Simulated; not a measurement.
# Se_P in GaP: formation energy and charge states

Se on a P site (Se_P) in GaP (F4̄3m), in a supercell of 54 atoms. The energies are r²SCAN results of an electronic-structure code. Formation energies are given with chemical potentials of the pure elements. For P that is the P-rich limit. Other conditions shift all charge states alike, by an amount that depends on the compounds of Se too. Each straight piece belongs to one charge state, whose charge is the slope; dots mark the transition levels.

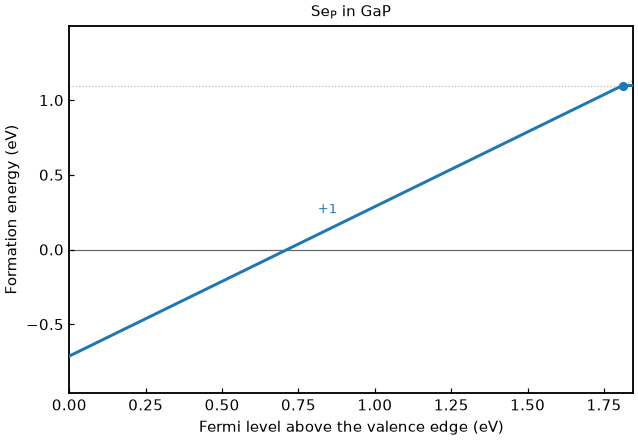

From the valence edge to the conduction edge the lowest charge state goes +1 → 0. The transition level is ε(+1/0) = 1.81 eV, counted from the valence edge. ε(+1/0) lies so close to a band edge that a cell of 54 atoms can't tell it from a shallow level. The formation energy is negative below about 0.7 eV; the crystal would take up the defect until the Fermi level leaves that range.

Charge states from +1 to −1 were run. In charge state −1 carriers would sit in a band of the host, so it is left out. The corrections for finite cell size reach 0.23 eV. The gap is 1.85 eV in r²SCAN, as a rule still less than the measured one. The chemical potential of Se is that of the pure element; where a compound with the host's elements holds it more firmly, the true limit is lower, which raises all these energies alike and leaves the levels alone.

Values given without a source come from calculations.

Wall times in the study that this comes from, which may hold more runs than are used here, on shared hosts:

| run | level | formula | atoms | charge | k-mesh | cutoff | hardware | runs | wall time |
| --- | --- | --- | --- | --- | --- | --- | --- | --- | --- |
| cell relaxation | r2SCAN | GaP | 2 | 0 | 9×9×9 | 500 eV | 1 × NVIDIA GB200 (shared by up to 2 runs) with 32 threads of Arm Neoverse V2 | 1 | 1.7 s |
| SCF | r2SCAN | GaP | 2 | 0 | 9×9×9 | 500 eV | 1 × NVIDIA GB200 (shared by up to 2 runs) with 32 threads of Arm Neoverse V2 | 1 | 2 s |
| SCF | r2SCAN | GaP | 54 | 0 | 1×1×1 | 500 eV | 1 × NVIDIA GB200 (shared by up to 2 runs) with 32 threads of Arm Neoverse V2 | 2 | 1.5 to 2 s each |
| relaxation of atoms | r2SCAN | Ga27P26Se | 54 | -1 | 2×2×2 | 500 eV | 1 × NVIDIA GB200 (shared by up to 2 runs) with 32 threads of Arm Neoverse V2 | 1 | 8.5 s |
| relaxation of atoms | r2SCAN, spin-polarised | Ga27P26Se | 54 | 0 | 2×2×2 | 500 eV | 1 × NVIDIA GB200 (shared by up to 2 runs) with 32 threads of Arm Neoverse V2 | 1 | 15 s |
| relaxation of atoms | r2SCAN | Ga27P26Se | 54 | +1 | 2×2×2 | 500 eV | 1 × NVIDIA GB200 (shared by up to 2 runs) with 32 threads of Arm Neoverse V2 | 1 | 6.8 s |
| relaxation of atoms | r2SCAN | GaP | 2 | 0 | 6×6×6 | 500 eV | 1 × NVIDIA GB200 (shared by up to 2 runs) with 32 threads of Arm Neoverse V2 | 1 | 2.4 s |
| SCF, from a saved state | r2SCAN | Ga27P26Se | 54 | -1 | 2×2×2 | 500 eV | 1 × NVIDIA GB200 (shared by up to 2 runs) with 32 threads of Arm Neoverse V2 | 1 | 3.2 s |
| SCF and fields at the nuclei, from a saved state | r2SCAN, spin-polarised | Ga27P26Se | 54 | 0 | 2×2×2 | 500 eV | 1 × NVIDIA GB200 (shared by up to 2 runs) with 32 threads of Arm Neoverse V2 | 1 | 7.9 s |
| SCF, from a saved state | r2SCAN | Ga27P26Se | 54 | +1 | 2×2×2 | 500 eV | 1 × NVIDIA GB200 (shared by up to 2 runs) with 32 threads of Arm Neoverse V2 | 1 | 3.4 s |
| SCF and bands | r2SCAN | GaP | 2 | 0 | 6×6×6 | 500 eV | 1 × NVIDIA GB200 (shared by up to 2 runs) with 32 threads of Arm Neoverse V2 | 1 | 2.3 s |
| place-levels (post-processing) | r2SCAN | Ga27P26Se | 54 | 0 | – | – | 32 threads of Arm Neoverse V2 | 1 | 0.16 s |

Each time is that of one step. Some steps read the files of earlier runs, which need not all be listed here.
